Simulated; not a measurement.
**C3H5F: energies up the ladder**

Aim: energies up the ladder, for C3H5F, with the cost of each level.

Program: an electronic-structure code. Level of theory: the levels named in each step. These are calculated values, not measurements.

**What was measured.**

From NIST CCCBDB Release 22 (SRD 101), experimental dipoles, for the gas of C3H5F: dipole moment 1.76 D.

The runs below are set against these values where they give the same quantity.

### Step 1. Starting point

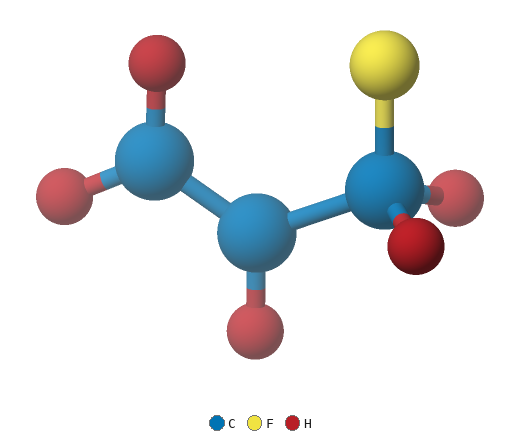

Start, viewed from a chosen angle; carbon blue, fluorine yellow, hydrogen red.

Coordinates:

```xyz
9

C     1.6069    0.1882   -0.1064
C     0.4921    0.5820   -0.6903
C    -0.8819    0.1626   -0.2725
F    -0.8642   -0.6938    0.7985
H     1.5908   -0.4828    0.7358
H     2.5722    0.5195   -0.4463
H     0.4968    1.2554   -1.5365
H    -1.4805    1.0333    0.0278
H    -1.3942   -0.3616   -1.0890
```

### Step 2. A rough first relaxation, PBE-D4/def2-SVP

This run stands in another session on the same molecule. It ended at:

```xyz
9

C     1.6183    0.1849   -0.1011
C     0.4814    0.5836   -0.6921
C    -0.8876    0.1531   -0.2603
F    -0.8490   -0.7074    0.8209
H     1.5910   -0.5044    0.7571
H     2.6015    0.5296   -0.4551
H     0.5006    1.2726   -1.5562
H    -1.5030    1.0447    0.0120
H    -1.4152   -0.3539   -1.1043
```

### Step 3. Relaxation, PBE0-D4/def2-TZVPP

This run stands in another session on the same molecule. It ended at:

```xyz
9

C     1.6047    0.1851   -0.1037
C     0.4828    0.5779   -0.6849
C    -0.8818    0.1601   -0.2688
F    -0.8527   -0.6974    0.8078
H     1.5900   -0.4907    0.7421
H     2.5678    0.5286   -0.4582
H     0.5074    1.2567   -1.5338
H    -1.4835    1.0323    0.0118
H    -1.3966   -0.3499   -1.0914
```

### Step 4. Frequencies, PBE0-D4/def2-TZVPP

The input, input.yaml:

```yaml
crystal:
  periodic: [false, false, false]
  atoms:
    - { symbol: C, position_ang: [1.60466756, 0.18505779, -0.10370086] }
    - { symbol: C, position_ang: [0.48276035, 0.577944, -0.68485464] }
    - { symbol: C, position_ang: [-0.88178987, 0.16007333, -0.2688273] }
    - { symbol: F, position_ang: [-0.85274258, -0.69736095, 0.8077605] }
    - { symbol: H, position_ang: [1.59001066, -0.49065802, 0.74213913] }
    - { symbol: H, position_ang: [2.56780767, 0.52857916, -0.45819353] }
    - { symbol: H, position_ang: [0.50740076, 1.25669743, -1.53375217] }
    - { symbol: H, position_ang: [-1.4835037, 1.03232666, 0.01184057] }
    - { symbol: H, position_ang: [-1.39657085, -0.34989941, -1.09137171] }
basis:
  gaussian: { orbitals: def2-TZVPP }
hamiltonian:
  xc: pbe0
  dispersion: d4
phonons: {}
```

Launch:

```bash
$ dft run input.yaml --threads 4 --pin off --max-ram 10240MiB --backend cpu --events-out ev --progress --plain --runs-dir out
```

Output (excerpt; [...] marks lines left out):

```text
Warning: RAYON_NUM_THREADS=4 ignored (pool sized by the plan → 4); use --threads N
[...]
Functional definition: PBE0
[...]
991 factors; their error is unknown
[...]
mean field -5904.43657755 eV, -216.9840420542 hartree, gradient 2.2e-5 eV, S^2 0.000000; 0 other end points of the search recorded, 0 dependent functions left out
[...]
reference -5904.43660372 eV, -216.9840430159 hartree; 16, 16 occupied and 178, 178 virtual orbitals, 991 factors
[...]
991 factors; their error is unknown
mean field -5904.43634645 eV, -216.9840335612 hartree, gradient 2.6e-6 eV, S^2 0.000000; 0 other end points of the search recorded, 0 dependent functions left out
[...]
reference -5904.43637260 eV, -216.9840345224 hartree; 16, 16 occupied and 178, 178 virtual orbitals, 991 factors
[...]
991 factors; their error is unknown
[...]
mean field -5904.43631525 eV, -216.9840324146 hartree, gradient 2.6e-6 eV, S^2 0.000000; 0 other end points of the search recorded, 0 dependent functions left out
[...]
reference -5904.43634143 eV, -216.9840333767 hartree; 16, 16 occupied and 178, 178 virtual orbitals, 991 factors
[...]
991 factors; their error is unknown
mean field -5904.43647540 eV, -216.9840383003 hartree, gradient 2.6e-6 eV, S^2 0.000000; 0 other end points of the search recorded, 0 dependent functions left out
[...]
reference -5904.43650157 eV, -216.9840392619 hartree; 16, 16 occupied and 178, 178 virtual orbitals, 991 factors
[...]
991 factors; their error is unknown
[...]
reference -5904.43654130 eV, -216.9840407218 hartree; 16, 16 occupied and 178, 178 virtual orbitals, 991 factors
[...]
991 factors; their error is unknown
mean field -5904.43651270 eV, -216.9840396710 hartree, gradient 2.6e-6 eV, S^2 0.000000; 0 other end points of the search recorded, 0 dependent functions left out
[...]
reference -5904.43653888 eV, -216.9840406330 hartree; 16, 16 occupied and 178, 178 virtual orbitals, 991 factors
Total energy: -5904.53886825 eV, -216.9878011678 hartree
Atom 0 at     1.604668     0.185058    -0.103701 Å, force    -0.000779    -0.000028    -0.000149 eV/Å
Atom 1 at     0.482760     0.577944    -0.684855 Å, force     0.001302     0.000627    -0.000537 eV/Å
Atom 2 at    -0.881790     0.160073    -0.268827 Å, force    -0.001394    -0.000384     0.000293 eV/Å
Atom 3 at    -0.852743    -0.697361     0.807760 Å, force    -0.000018    -0.000161     0.000308 eV/Å
Atom 4 at     1.590011    -0.490658     0.742139 Å, force     0.000355    -0.000019     0.000083 eV/Å
Atom 5 at     2.567808     0.528579    -0.458194 Å, force    -0.000035    -0.000059     0.000015 eV/Å
Atom 6 at     0.507401     1.256697    -1.533752 Å, force     0.000167     0.000031     0.000106 eV/Å
Atom 7 at    -1.483504     1.032327     0.011841 Å, force     0.000226    -0.000094    -0.000158 eV/Å
Atom 8 at    -1.396571    -0.349899    -1.091372 Å, force     0.000177     0.000087     0.000040 eV/Å
Dipole moment:    -0.025740     0.218353    -0.275602 e Å
Vibrations: 183.93 264.46 562.52 615.01 923.40 963.09 1018.98 1023.21 1046.12 1151.63 1268.92 1314.63 1412.92 1444.58 1487.20 1734.44 3028.40 3064.23 3158.86 3172.61 3260.11 cm⁻¹, zero-point energy 1.989899 eV
```

Run time: 2.3 min. Hardware: 4 threads of AMD EPYC (Zen 3), shared host; peak memory 0.39 GiB.

Harmonic frequencies (cm⁻¹; negative: imaginary): 184, 264, 563, 615, 923, 963, 1019, 1023, 1046, 1152, 1269, 1315, 1413, 1445, 1487, 1734, 3028, 3064, 3159, 3173, 3260.

### Step 5. Single point, PBE-D4/def2-TZVPP

input.yaml, as its differences from that of step 4:

```diff
@@ -15,4 +15,3 @@
 hamiltonian:
-  xc: pbe0
+  xc: pbe
   dispersion: d4
-phonons: {}
```

Launch:

```bash
$ dft run input.yaml --threads 4 --pin off --max-ram 10240MiB --backend cpu --events-out ev --progress --plain --runs-dir out
```

Output:

```text
Warning: RAYON_NUM_THREADS=4 ignored (pool sized by the plan → 4); use --threads N
Engine: dft, x86_64-unknown-linux-gnu
Functional definition: PBE
  parameter kappa = 0.804
  parameter beta = 0.06672455060314922
  exchange = pbe_x(kappa = kappa, mu = beta*pi^2/3)
  correlation = pbe_c(beta = beta)
991 factors; their error is unknown
mean field evaluation 1: about -5894.6559 eV, gradient 6.2e1 eV
mean field evaluation 2: about -5883.9488 eV, gradient 8.7e1 eV
mean field evaluation 4: about -5903.9724 eV, gradient 5.6e0 eV
mean field evaluation 8: about -5904.0347 eV, gradient 2.0e-1 eV
mean field evaluation 16: about -5904.0087 eV, gradient 1.6e-4 eV
mean field -5904.00867847 eV, -216.9683170528 hartree, gradient 2.9e-5 eV, S^2 0.000000; 0 other end points of the search recorded, 0 dependent functions left out
reference -5904.00871472 eV, -216.9683183850 hartree; 16, 16 occupied and 178, 178 virtual orbitals, 991 factors
Total energy: -5904.13266402 eV, -216.9728734377 hartree
```

It took 2 s on 4 threads of AMD EPYC (Zen 3), shared host; peak memory 0.2 GiB.

### Step 6. Single point, r2SCAN-D4/def2-TZVPP

input.yaml, as its differences from that of step 5:

```diff
@@ -15,3 +15,3 @@
 hamiltonian:
-  xc: pbe
+  xc: r2scan
   dispersion: d4
```

Launch:

```bash
$ dft run input.yaml --threads 4 --pin off --max-ram 10240MiB --backend cpu --events-out ev --progress --plain --runs-dir out
```

Output:

```text
Warning: RAYON_NUM_THREADS=4 ignored (pool sized by the plan → 4); use --threads N
[... 1 set-up line as earlier in the session ...]
Functional definition: r2SCAN
  parameter k0 = 0.174
  parameter k1 = 0.065
  parameter a1 = 4.9479
  exchange = r2scan_x(k0 = k0, k1 = k1, a1 = a1)
  correlation = r2scan_c
991 factors; their error is unknown
mean field evaluation 1: about -5900.3717 eV, gradient 5.6e1 eV
mean field evaluation 2: about -5896.7084 eV, gradient 6.7e1 eV
mean field evaluation 4: about -5907.8683 eV, gradient 2.0e0 eV
mean field evaluation 8: about -5907.8827 eV, gradient 2.3e-1 eV
mean field evaluation 16: about -5907.8548 eV, gradient 2.2e-4 eV
mean field -5907.85480301 eV, -217.1096595228 hartree, gradient 1.1e-5 eV, S^2 0.000000; 0 other end points of the search recorded, 0 dependent functions left out
reference -5907.85481304 eV, -217.1096598914 hartree; 16, 16 occupied and 178, 178 virtual orbitals, 991 factors
Total energy: -5907.88515283 eV, -217.1107748582 hartree
```

It took 3.5 s on 4 threads of AMD EPYC (Zen 3), shared host; peak memory 0.22 GiB.

### Step 7. Single point, B3LYP-D4/def2-TZVPP

input.yaml, as its differences from that of step 6:

```diff
@@ -15,3 +15,3 @@
 hamiltonian:
-  xc: r2scan
+  xc: { name: B3LYP }
   dispersion: d4
```

Launch:

```bash
$ dft run input.yaml --threads 4 --pin off --max-ram 10240MiB --backend cpu --events-out ev --progress --plain --runs-dir out
```

Output:

```text
Warning: RAYON_NUM_THREADS=4 ignored (pool sized by the plan → 4); use --threads N
[... 1 set-up line as earlier in the session ...]
Functional definition: B3LYP
  parameter a0 = 0.2
  parameter ax = 0.72
  parameter ac = 0.81
  exchange = (1 - a0 - ax)*slater_x + ax*b88_x + a0*exact_x
  correlation = (1 - ac)*vwn_rpa_c + ac*lyp_c
991 factors; their error is unknown
mean field evaluation 1: about -5904.4692 eV, gradient 5.4e1 eV
mean field evaluation 2: about -5902.0985 eV, gradient 6.1e1 eV
mean field evaluation 4: about -5911.2616 eV, gradient 1.7e0 eV
mean field evaluation 8: about -5911.2708 eV, gradient 5.0e-2 eV
mean field evaluation 16: about -5911.2673 eV, gradient 2.6e-5 eV
mean field -5911.26734949 eV, -217.2350682930 hartree, gradient 2.6e-5 eV, S^2 0.000000; 0 other end points of the search recorded, 0 dependent functions left out
reference -5911.26758455 eV, -217.2350769310 hartree; 16, 16 occupied and 178, 178 virtual orbitals, 991 factors
Total energy: -5911.46583924 eV, -217.2423626566 hartree
```

It took 2.9 s on 4 threads of AMD EPYC (Zen 3), shared host; peak memory 0.37 GiB.

### Step 8. Single point, wB97M-V/def2-TZVPP

input.yaml, as its differences from that of step 7:

```diff
@@ -15,3 +15,2 @@
 hamiltonian:
-  xc: { name: B3LYP }
-  dispersion: d4
+  xc: { name: wB97M-V }
```

Launch:

```bash
$ dft run input.yaml --threads 4 --pin off --max-ram 10240MiB --backend cpu --events-out ev --progress --plain --runs-dir out
```

Output (excerpt; [...] marks lines left out):

```text
Warning: RAYON_NUM_THREADS=4 ignored (pool sized by the plan → 4); use --threads N
[...]
Functional definition: wB97M-V
[...]
  gx(w, u) = 1 - cx + cx01*u + cx10*w
  gss(w, u) = css00 + css04*u^4 + css10*w + css20*w^2 + css43*w^4*u^3
  gos(w, u) = cos00 + cos10*w + (cos20 + cos21*u)*w^2 + (cos60 + cos61*u)*w^6
[...]
      + integral(e_c_pw_mod_opposite_spin*gos(b97_w_opposite, b97_u_opposite)) + vv10(b, c)
991 factors; their error is unknown
249 factors; integrals over basis functions are off by at most 1.1e-5 eV
[...]
mean field -5908.66394973 eV, -217.1393951165 hartree, gradient 2.8e-5 eV, S^2 0.000000; 0 other end points of the search recorded, 0 dependent functions left out
reference -5908.66399030 eV, -217.1393966073 hartree; 16, 16 occupied and 178, 178 virtual orbitals, 991 factors
Total energy: -5908.66399030 eV, -217.1393966073 hartree
```

It took 5.9 s on 4 threads of AMD EPYC (Zen 3), shared host; peak memory 0.49 GiB.

### Step 9. Single point, B2PLYP/def2-TZVPP

input.yaml, as its differences from that of step 8:

```diff
@@ -15,2 +15,2 @@
 hamiltonian:
-  xc: { name: wB97M-V }
+  xc: { name: B2PLYP }
```

Launch:

```bash
$ dft run input.yaml --threads 4 --pin off --max-ram 10240MiB --backend cpu --events-out ev --progress --plain --runs-dir out
```

Output (excerpt; [...] marks lines left out):

```text
Warning: RAYON_NUM_THREADS=4 ignored (pool sized by the plan → 4); use --threads N
[...]
Functional definition: B2PLYP
[...]
1164 factors; integrals over basis functions are off by at most 9.1e-4 eV
[...]
mean field -5900.03132030 eV, -216.8221518361 hartree, gradient 2.3e-6 eV, S^2 0.000000; 0 other end points of the search recorded, 0 dependent functions left out
4 core orbitals not correlated: weight in the atoms' cores, before any rotation towards them, 1.000 or more for the frozen orbitals, at most 0.000 for the correlated occupied ones
reference -5900.03146663 eV, -216.8221572137 hartree; 12, 12 occupied and 178, 178 virtual orbitals, 1164 factors
second order -24.29967066 eV of doubles, -0.00000000 eV of singles
Total energy: -5906.59237771 eV, -217.0632662487 hartree
```

Wall time 5.2 s (4 threads of AMD EPYC (Zen 3), shared host); peak memory 0.38 GiB.

### Step 10. Single point, LDA/def2-TZVPP

input.yaml, as its differences from that of step 9:

```diff
@@ -15,2 +15,2 @@
 hamiltonian:
-  xc: { name: B2PLYP }
+  xc: lda
```

Launch:

```bash
$ dft run input.yaml --threads 4 --pin off --max-ram 10240MiB --backend cpu --events-out ev --progress --plain --runs-dir out
```

Output:

```text
Warning: RAYON_NUM_THREADS=4 ignored (pool sized by the plan → 4); use --threads N
[... 1 set-up line as earlier in the session ...]
Functional definition: SPW92
  exchange = slater_x
  correlation = pw_c
991 factors; their error is unknown
mean field evaluation 1: about -5853.2606 eV, gradient 6.5e1 eV
mean field evaluation 2: about -5840.6645 eV, gradient 9.4e1 eV
mean field evaluation 4: about -5863.4397 eV, gradient 6.8e0 eV
mean field evaluation 8: about -5863.5255 eV, gradient 2.2e-1 eV
mean field evaluation 16: about -5863.5007 eV, gradient 1.4e-4 eV
mean field -5863.50067679 eV, -215.4796754486 hartree, gradient 2.4e-5 eV, S^2 0.000000; 0 other end points of the search recorded, 0 dependent functions left out
reference -5863.50070976 eV, -215.4796766600 hartree; 16, 16 occupied and 178, 178 virtual orbitals, 991 factors
Total energy: -5863.50070976 eV, -215.4796766600 hartree
```

Run time: 1.4 s. Hardware: 4 threads of AMD EPYC (Zen 3), shared host; peak memory 0.19 GiB.

### Step 11. Single point, PBE0-D4/def2-SVP

input.yaml, as its differences from that of step 10:

```diff
@@ -13,4 +13,5 @@
 basis:
-  gaussian: { orbitals: def2-TZVPP }
+  gaussian: { orbitals: def2-SVP }
 hamiltonian:
-  xc: lda
+  xc: pbe0
+  dispersion: d4
```

Launch:

```bash
$ dft run input.yaml --threads 4 --pin off --max-ram 10240MiB --backend cpu --events-out ev --progress --plain --runs-dir out
```

Output:

```text
Warning: RAYON_NUM_THREADS=4 ignored (pool sized by the plan → 4); use --threads N
[... 2 set-up lines as earlier in the session ...]
  parameter a = 0.25
[... 2 set-up lines as earlier in the session ...]
  exchange = (1 - a)*pbe_x(kappa = kappa, mu = beta*pi^2/3) + a*exact_x
[... 1 set-up line as earlier in the session ...]
912 factors; their error is unknown
mean field evaluation 1: about -5893.7731 eV, gradient 3.9e1 eV
mean field evaluation 2: about -5894.0953 eV, gradient 3.7e1 eV
mean field evaluation 4: about -5897.5518 eV, gradient 2.3e0 eV
mean field evaluation 8: about -5897.5542 eV, gradient 2.9e-2 eV
mean field -5897.55420916 eV, -216.7311196809 hartree, gradient 6.7e-5 eV, S^2 0.000000; 0 other end points of the search recorded, 0 dependent functions left out
reference -5897.55423056 eV, -216.7311204674 hartree; 16, 16 occupied and 65, 65 virtual orbitals, 912 factors
Total energy: -5897.65649509 eV, -216.7348786194 hartree
```

Wall time 1.1 s (4 threads of AMD EPYC (Zen 3), shared host); peak memory 0.15 GiB.

### Step 12. Single point, PBE-D4/def2-SVP

input.yaml, as its differences from that of step 11:

```diff
@@ -15,3 +15,3 @@
 hamiltonian:
-  xc: pbe0
+  xc: pbe
   dispersion: d4
```

Launch:

```bash
$ dft run input.yaml --threads 4 --pin off --max-ram 10240MiB --backend cpu --events-out ev --progress --plain --runs-dir out
```

Output (excerpt; [...] marks lines left out):

```text
Warning: RAYON_NUM_THREADS=4 ignored (pool sized by the plan → 4); use --threads N
[... 6 set-up lines as earlier in the session ...]
912 factors; their error is unknown
mean field evaluation 1: about -5890.3775 eV, gradient 5.0e1 eV
mean field evaluation 2: about -5885.7652 eV, gradient 6.4e1 eV
mean field evaluation 4: about -5897.0122 eV, gradient 4.5e0 eV
mean field evaluation 8: about -5897.0153 eV, gradient 2.7e-1 eV
mean field -5897.01546482 eV, -216.7113211914 hartree, gradient 5.0e-5 eV, S^2 0.000000; 0 other end points of the search recorded, 0 dependent functions left out
reference -5897.01549115 eV, -216.7113221592 hartree; 16, 16 occupied and 65, 65 virtual orbitals, 912 factors
Total energy: -5897.13944045 eV, -216.7158772118 hartree
```

Run time: 0.87 s. Hardware: 4 threads of AMD EPYC (Zen 3), shared host; peak memory 0.11 GiB.

### Step 13. Single point, CCSD(T)/def2-TZVPP

input.yaml, as its differences from that of step 12:

```diff
@@ -13,5 +13,4 @@
 basis:
-  gaussian: { orbitals: def2-SVP }
-hamiltonian:
-  xc: pbe
-  dispersion: d4
+  gaussian: { orbitals: def2-TZVPP }
+correlation:
+  method: ccsd_t
```

Launch:

```bash
$ dft run input.yaml --threads 4 --pin off --max-ram 10240MiB --backend cpu --events-out ev --progress --plain --runs-dir out
```

Output (excerpt; [...] marks lines left out):

```text
Warning: RAYON_NUM_THREADS=4 ignored (pool sized by the plan → 4); use --threads N
[...]
Functional definition: HF
[...]
1164 factors; integrals over basis functions are off by at most 9.1e-4 eV
[...]
mean field -5878.00595861 eV, -216.0127347233 hartree, gradient 1.7e-6 eV, S^2 0.000000; 0 other end points of the search recorded, 0 dependent functions left out
4 core orbitals not correlated: weight in the atoms' cores, before any rotation towards them, 1.000 or more for the frozen orbitals, at most 0.000 for the correlated occupied ones
reference -5878.00595861 eV, -216.0127347233 hartree; 12, 12 occupied and 178, 178 virtual orbitals, 1164 factors
second order -20.21829467 eV of doubles, -0.00000000 eV of singles
cycle   1  -20.49086733 eV  change   -2.7e-1 eV  update   9.0e-2
[...]
cycle   9  -21.05500434 eV  change   -7.7e-6 eV  update   9.7e-6
perturbative correction -0.79572387 eV, -0.0292423128 hartree
Total energy: -5899.85668682 eV, -216.8157341740 hartree
```

Run time: 52 s. Hardware: 4 threads of AMD EPYC (Zen 3), shared host; peak memory 2.4 GiB.

### Step 14. Single point, MP2/def2-QZVPP

input.yaml, as its differences from that of step 13:

```diff
@@ -13,4 +13,4 @@
 basis:
-  gaussian: { orbitals: def2-TZVPP }
+  gaussian: { orbitals: def2-QZVPP.json }
 correlation:
-  method: ccsd_t
+  method: mp2
```

Launch:

```bash
$ dft run input.yaml --threads 4 --pin off --max-ram 10240MiB --backend cpu --events-out ev --progress --plain --runs-dir out
```

Output:

```text
Warning: RAYON_NUM_THREADS=4 ignored (pool sized by the plan → 4); use --threads N
[... 2 set-up lines as earlier in the session ...]
  exchange = exact_x
  correlation = 0
2270 factors; integrals over basis functions are off by at most 7.8e-4 eV
mean field evaluation 1: about -5875.5087 eV, gradient 3.3e1 eV
mean field evaluation 2: about -5875.5105 eV, gradient 3.3e1 eV
mean field evaluation 4: about -5878.2324 eV, gradient 3.7e0 eV
mean field evaluation 8: about -5878.2705 eV, gradient 2.3e-4 eV
mean field -5878.27050297 eV, -216.0224565492 hartree, gradient 1.7e-6 eV, S^2 0.000000; 0 other end points of the search recorded, 0 dependent functions left out
4 core orbitals not correlated: weight in the atoms' cores, before any rotation towards them, 1.000 or more for the frozen orbitals, at most 0.000 for the correlated occupied ones
reference -5878.27050297 eV, -216.0224565492 hartree; 12, 12 occupied and 362, 362 virtual orbitals, 2270 factors
second order -21.74627046 eV of doubles, -0.00000000 eV of singles
Total energy: -5900.01677343 eV, -216.8216172485 hartree
```

Wall time 22 s (4 threads of AMD EPYC (Zen 3), shared host); peak memory 1.7 GiB.

### Step 15. Extrapolation to the basis-set limit

CCSD(T)/CBS estimate, frozen core: MP2 correlation extrapolated, CCSD(T) less MP2 from the smaller set, from def2-TZVPP and def2-QZVPP: mean field -5878.3069 eV, total -5902.8175 eV. The exponents are 7.88 (mean field) and 2.97 (correlation).

### Step 16. Geometries side by side

```csv
level,C1–C2 (Å),C2–C3 (Å),C3–F4 (Å),rotational constants (MHz),dipole (D),highest frequency (cm⁻¹),CPU time
PBE0-D4/def2-TZVPP,1.3232,1.4865,1.3766,"17557, 6023, 4613.9",1.69,3260,1.7 min
```

Constants are for the commonest isotopes at the equilibrium geometry; times are CPU times of the relaxations.

### Step 17. Total energies

```csv
level,energy (eV),CPU time
PBE-D4/def2-TZVPP,-5904.1327,6.1 s
r2SCAN-D4/def2-TZVPP,-5907.8852,11 s
B3LYP-D4/def2-TZVPP,-5911.4658,8.8 s
wB97M-V/def2-TZVPP,-5908.6640,20 s
B2PLYP/def2-TZVPP,-5906.5924,17 s
LDA/def2-TZVPP,-5863.5007,3.9 s
PBE0-D4/def2-SVP,-5897.6565,3.2 s
PBE-D4/def2-SVP,-5897.1394,2.4 s
CCSD(T)/def2-TZVPP,-5899.8567,3.3 min
MP2/def2-QZVPP,-5900.0168,78 s
CCSD(T)/CBS,-5902.8175,-
```

### Step 18. Outcome

| quantity | value |
| --- | --- |
| C1–C2 at PBE0-D4/def2-TZVPP | 1.323 Å |
| C2–C3 at PBE0-D4/def2-TZVPP | 1.487 Å |
| C3–F4 at PBE0-D4/def2-TZVPP | 1.377 Å |
| frequencies at PBE0-D4/def2-TZVPP | 184 to 3260 cm⁻¹ |
| energy at CCSD(T)/CBS | -5902.817 eV |

What this shows: A measured dipole moment of C3H5F is 1.76 D (NIST CCCBDB Release 22 (SRD 101), experimental dipoles); the calculated 1.69 D misses it by -3.8 %. That is PBE0-D4/def2-TZVPP. No mode is imaginary, so the geometry is a minimum. These totals serve in differences with atoms or fragments at the same level; alone they don't rank the methods.
